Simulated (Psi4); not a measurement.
# CH (SMILES [CH]): UMP2/def2-TZVPP (density fitting, density fitting for correlation, sweep point 4)

Aim: the vertical doublet–quartet gap of CH at UMP2/def2-TZVPP (density fitting, density fitting for correlation, sweep point 4), from 2 runs. 

The calculation is run with Psi4 1.11.

**Experimental background.**

**Q: What was measured, and how?**

A: Both sources treat gas-phase CH. One fits rovibronic lines from laboratory and stellar spectra together [1]. The other records the C²Σ⁺–X²Π bands by pulsed cavity ring-down spectroscopy in a supersonic acetylene/argon slit-jet plasma, and fits them jointly with earlier lines [2]. Uncertainties on the fitted constants are one standard deviation. Values are for ¹²CH unless ¹³CH is named.

**Q: How long is the bond?**

A: In the X²Π ground state the equilibrium length is 1.1198 Å [1]. It is 1.1037 Å in A²Δ and 1.1637 Å in B²Σ⁻ [1]; the last appears to rest on two fitted levels, v = 0 and 1.

For C²Σ⁺ the sources disagree: 1.12777 Å [1] against 1.115798 ± 0.000017 Å [2]. The second is consistent with the equilibrium rotational constant of 14.5634 ± 0.0004 cm⁻¹ [2]. The first is the length that follows from the v = 0 constant, so it appears to be an r₀ value listed as r_e, and the shorter length is the one to compare with a computed minimum.

**Q: What are the rotational constants of the individual levels?**

A: For v = 0 they are 14.19225 ± 0.00006 cm⁻¹ in X²Π, 14.57906 ± 0.00006 cm⁻¹ in A²Δ and 12.6403 ± 0.0002 cm⁻¹ in B²Σ⁻ [1]. Ground-state ¹³CH has 14.1084 ± 0.0001 cm⁻¹ [1].

For C²Σ⁺, v = 0, the two fits give 14.25572 ± 0.00009 cm⁻¹ [1] and 14.25556 ± 0.00004 cm⁻¹ [2], the latter from a larger set of lines. The constant falls to 13.5144 ± 0.0003 cm⁻¹ in v = 1 and 12.6058 ± 0.0004 cm⁻¹ in v = 2 [2].

**Q: What are the vibrational frequencies?**

A: The ground-state fundamental lies at 2732.979 ± 0.001 cm⁻¹, and at 2725.167 ± 0.002 cm⁻¹ in ¹³CH [1]. The harmonic frequency of the ground state is 2860.92 cm⁻¹ [1]. Anharmonicity thus lowers the fundamental by 128 cm⁻¹, and a harmonic calculation is to be set against the higher figure.

The harmonic frequency is 2923.38 cm⁻¹ in A²Δ [1]. In C²Σ⁺ it is 2853.17 cm⁻¹ [1] or 2853.42 ± 0.03 cm⁻¹ [2].

**Q: What are the electronic and dissociation energies?**

A: Measured between potential minima, A²Δ lies 23148.74 cm⁻¹ above the ground state [1]. C²Σ⁺ lies 31809.64 cm⁻¹ [1] or 31809.54 ± 0.01 cm⁻¹ [2] above it. The C–X origin between the v = 0 levels is at 31791.6484 ± 0.0006 cm⁻¹ [2].

The spin-orbit constant for v = 0 is 28.143 ± 0.008 cm⁻¹ in ground-state ¹³CH and −1.102 ± 0.001 cm⁻¹ in A²Δ of ¹²CH [1].

The ground-state well depth D_e is 29374 ± 10 cm⁻¹, quoted from earlier work [1]. The dissociation energy from the lowest level, D₀, is given as 27960 ± 10 cm⁻¹ [1]. The two differ by the zero-point energy and do not appear to be independent determinations.

Sources

[1] "CH in stellar atmospheres: an extensive linelist" (2014, arXiv:1410.4005)
[2] "Cavity Ring-down UV spectroscopy of the C$^2\Sigma^+$-X$^2\Pi$ electronic transition of CH" (2019, arXiv:1905.00251)

The runs below aren't set against these values.

### 1 The system as given

The species is CH (2 atoms), meant as a doublet with charge 0. As SMILES, `[CH]`. The shape is that of a PBE0-D4/def2-TZVP optimisation.

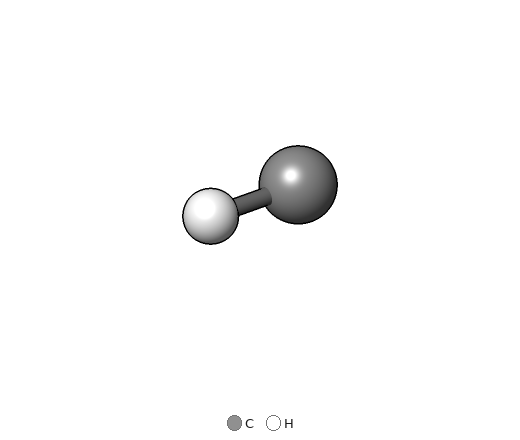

Viewed from a chosen angle; carbon grey, hydrogen white.

### 2 The energy at UMP2/def2-TZVPP (density fitting, density fitting for correlation, sweep point 4)

The input, ch.in:

```
memory 1.6 GB

molecule mol {
  0 2
  C      0.000000     0.000000    -0.004060
  H      0.000000     0.000000     1.118400
  symmetry c1
}

set {
  basis           def2-TZVPP
  reference       uhf
  puream          true
  scf_type        df
  num_frozen_docc 1
  maxiter         100
}

energy("mp2")
```

Run with:

```console
$ psi4 -n 1 ch.in ch.out
```

ch.out:

```text
[...]
  Running in c1 symmetry.
[...]
  Nuclear repulsion =    2.828664953780090
[...]
  Multiplicity = 2
[...]
  Nalpha       = 4
  Nbeta        = 3
[...]
    Number of basis functions: 45
[...]
   @DF-UHF iter   1:   -38.26941850937073   -8.00235e-01   2.72797e-03 DIIS/ADIIS
[...]
   @DF-UHF iter  11:   -38.28246189856672   -1.57598e-11   9.54185e-09 DIIS
[...]
   @S^2 Observed:                7.591394738E-01
[...]
    Orbital Energies [Eh]
    ---------------------
    Alpha Occupied:
       1A    -11.326083     2A     -0.878542     3A     -0.472421
       4A     -0.425269
    Alpha Virtual:
       5A      0.033347     6A      0.176599     7A      0.296254
       8A      0.329292     9A      0.341216    10A      0.386967
      11A      0.608759    12A      0.742462    13A      0.760567
      14A      0.839826    15A      0.841146    16A      1.118379
      17A      1.220389    18A      1.222378    19A      1.461757
      20A      1.601481    21A      1.665220    22A      1.708245
      23A      1.773571    24A      2.746660    25A      2.824373
[...]
  @DF-UHF Final Energy:   -38.28246189856672
   => Energetics <=
    Nuclear Repulsion Energy =              2.8286649537800899
    One-Electron Energy =                 -56.5988275487639569
    Two-Electron Energy =                  15.4877006964171393
    Total Energy =                        -38.2824618985667229
  UHF NO Occupations:
  HONO-2 :    2  A 1.9995199
  HONO-1 :    3  A 1.9959032
[...]
 Multipole Moments:
 ------------------------------------------------------------------------------------
     Multipole            Electronic (a.u.)      Nuclear  (a.u.)        Total (a.u.)
 ------------------------------------------------------------------------------------
 L = 1.  Multiply by 2.5417464519 to convert [e a0] to [Debye]
 Dipole X            :         -0.0000000            0.0000000           -0.0000000
 Dipole Y            :         -0.0000000            0.0000000           -0.0000000
 Dipole Z            :         -0.3387198            0.9707437            0.6320238
 Magnitude           :                                                    0.6320238
[...]
```

Run time: 3.9 s. Hardware: 1 thread of Intel Xeon at 2.70GHz, shared host; peak memory 0.19 GiB.

### 3 The quartet at the same level

The input, job.inp:

```
memory 1.6 GB

molecule m {
  0 4
  C      0.000000     0.000000    -0.004060
  H      0.000000     0.000000     1.118400
  symmetry c1
}

set {
  basis           def2-TZVPP
  reference       uhf
  puream          true
  scf_type        df
  num_frozen_docc 1
  maxiter         100
}

energy_value = energy("mp2")
```

Run with:

```console
$ psi4 job.inp job.out -n 1
```

job.out:

```text
[...]
  Running in c1 symmetry.
[...]
  Nuclear repulsion =    2.828664953780090
[...]
  Multiplicity = 4
[...]
  Nalpha       = 5
  Nbeta        = 2
[...]
    Number of basis functions: 45
[...]
   @DF-UHF iter   1:   -38.26925652895477   -8.00073e-01   2.77206e-03 DIIS/ADIIS
[...]
   @DF-UHF iter  11:   -38.28876182069869   -1.49711e-11   9.57539e-09 DIIS
[...]
   @S^2 Observed:                3.754254913E+00
[...]
    Orbital Energies [Eh]
    ---------------------
    Alpha Occupied:
       1A    -11.301971     2A     -0.938530     3A     -0.562878
       4A     -0.435757     5A     -0.435757
    Alpha Virtual:
       6A      0.175552     7A      0.274523     8A      0.324852
       9A      0.326762    10A      0.326762    11A      0.588628
      12A      0.727660    13A      0.727660    14A      0.816603
      15A      0.816603    16A      1.083872    17A      1.201334
      18A      1.201334    19A      1.422456    20A      1.589333
      21A      1.673261    22A      1.673261    23A      1.769427
      24A      2.738068    25A      2.816465    26A      2.816465
[...]
  @DF-UHF Final Energy:   -38.28876182069869
   => Energetics <=
    Nuclear Repulsion Energy =              2.8286649537800899
    One-Electron Energy =                 -56.6550710870761947
    Two-Electron Energy =                  15.5376443125974131
    Total Energy =                        -38.2887618206986886
  UHF NO Occupations:
  HONO-2 :    3  A 1.0000000
  HONO-1 :    4  A 1.0000000
[...]
 Multipole Moments:
 ------------------------------------------------------------------------------------
     Multipole            Electronic (a.u.)      Nuclear  (a.u.)        Total (a.u.)
 ------------------------------------------------------------------------------------
 L = 1.  Multiply by 2.5417464519 to convert [e a0] to [Debye]
 Dipole X            :         -0.0000000            0.0000000           -0.0000000
 Dipole Y            :         -0.0000000            0.0000000           -0.0000000
 Dipole Z            :         -0.7372140            0.9707437            0.2335296
 Magnitude           :                                                    0.2335296
[...]
```

It took 3.3 s on 1 thread of Intel Xeon at 2.70GHz, shared host; peak memory 0.19 GiB.

### 4 What came out

At UMP2/def2-TZVPP (density fitting, density fitting for correlation, sweep point 4), 1 core orbital frozen:

| quantity | value |
| --- | --- |
| doublet: total energy | -38.38290 Eh |
| doublet: HOMO energy (Hartree–Fock orbitals) (highest over α and β) | -11.57 eV |
| doublet: LUMO energy (Hartree–Fock orbitals) (lowest over α and β) | 0.91 eV |
| doublet: correlation energy (1 core orbital frozen) | -100.4 mEh |
| doublet: ⟨S²⟩ of the reference determinant | 0.759 |
| quartet: total energy | -38.36693 Eh |
| quartet: HOMO energy (Hartree–Fock orbitals) (highest over α and β) | -11.86 eV |
| quartet: LUMO energy (Hartree–Fock orbitals) (lowest over α and β) | 1.19 eV |
| quartet: correlation energy (1 core orbital frozen) | -78.2 mEh |
| quartet: ⟨S²⟩ of the reference determinant | 3.754 |
| vertical energy of the quartet above the doublet | 0.435 eV |

In words: At this shape the quartet lies 0.43 eV (41.9 kJ/mol) above the doublet.
